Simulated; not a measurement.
# LuRh₂Si₂ seen along its three axes

LuRh₂Si₂ in the tetragonal space group I4/mmm, a = 3.984 Å and c = 9.827 Å. The picture shows the structure after relaxing cell and atoms with PBEsol.

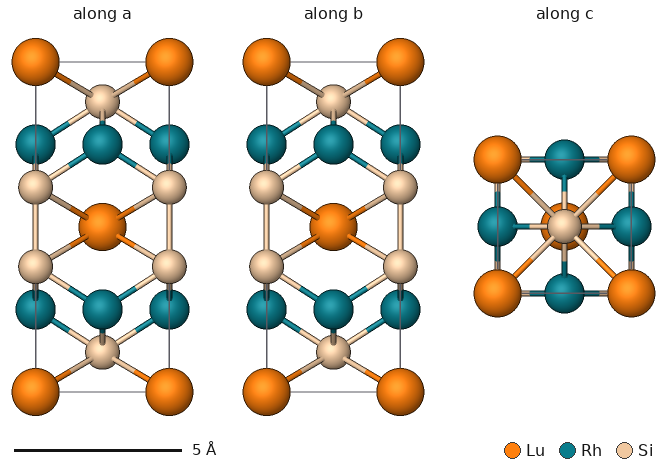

Down c the outline of the cell is a square, 3.98 Å on a side. The other two views show the cell's height c = 9.83 Å.

Atoms that lie behind one another merge in such a view: the 27 balls drawn show at 17 places down a, 17 places down b and 9 places down c.

Measured cost: 18 s on 8 threads of Arm Neoverse V1, shared host (cell relaxation, PBEsol, LuSi2Rh2, 5 atoms, k-mesh 10×10×10, cutoff 420 eV).
